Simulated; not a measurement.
# Counting the atoms in a cell of KBr

KBr (space group Pm3̄m, No. 221), a = 3.828 Å. Cell and atoms were relaxed with LDA.

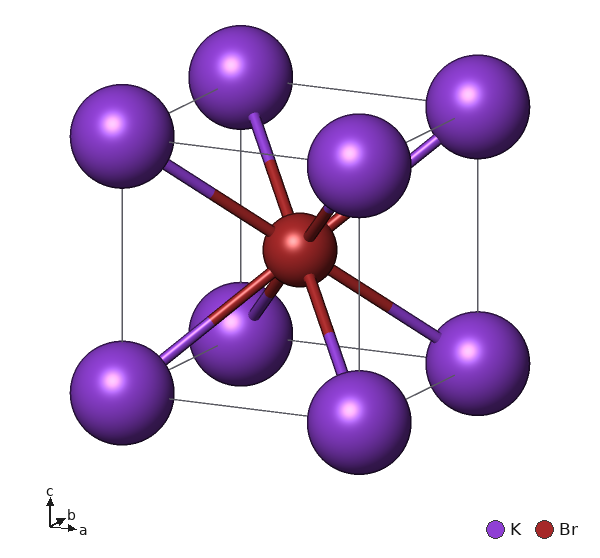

An atom on a face belongs half to this cell, one on an edge a quarter and one at a corner an eighth, since the neighbouring cells share it. That gives:

| element | place | drawn | share of each | atoms |
| --- | --- | --- | --- | --- |
| K | at a corner | 8 | 1/8 | 1 |
| Br | inside | 1 | 1 | 1 |

So the cell holds 1 K and 1 Br, which is one formula unit of KBr.

Its volume is 56.11 Å³ and the atoms in it weigh 119.00 u, so the density is 119.00 × 1.6605 / 56.11 = 3.52 g/cm³.

KBr normally takes another structure (Fm3̄m).

Cost of the run (cell relaxation, LDA, KBr, 2 atoms, k-mesh 6×6×6, cutoff 420 eV): 1.3 s of wall time on 4 threads of Arm Neoverse V1, shared host.
